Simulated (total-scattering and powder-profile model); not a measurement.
# V: G(r) from the crystal structure

V in the cubic space group Im3̄m, with a = 3.029 Å. Total scattering of X-rays by this structure would give the G(r) below, computed and cut at Q = 24 Å⁻¹.

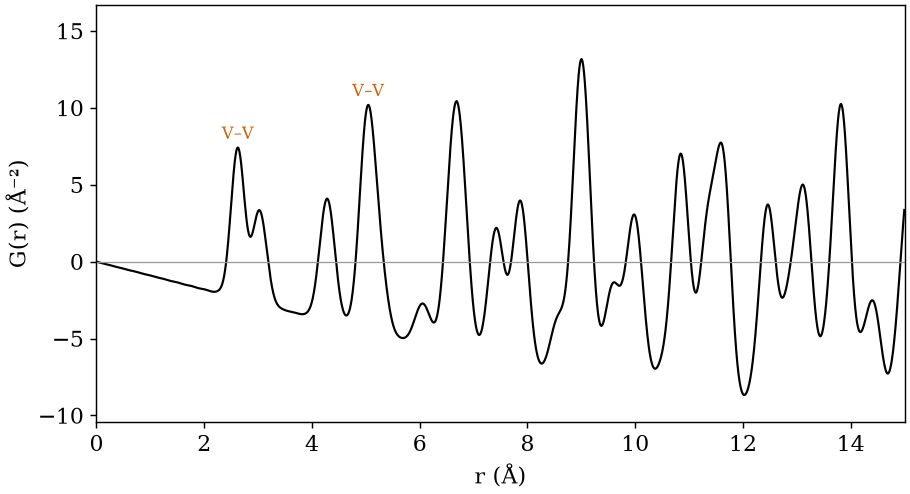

V–V pairs make the first peak, at 2.62 Å. In the structure V has eight V neighbours at 2.62 Å. Next come V–V pairs at 3.03 Å. Below the first distance there are no pairs, so G(r) falls along −4πρ₀r, here with ρ₀ = 0.072 atoms/Å³.

```
pair  distance (Å)  neighbours per first atom
 V–V          2.62                          8
 V–V          3.03                          6
 V–V          4.28                         12
 V–V          5.02                         24
 V–V          5.25                          8
 V–V          6.06                          6
```
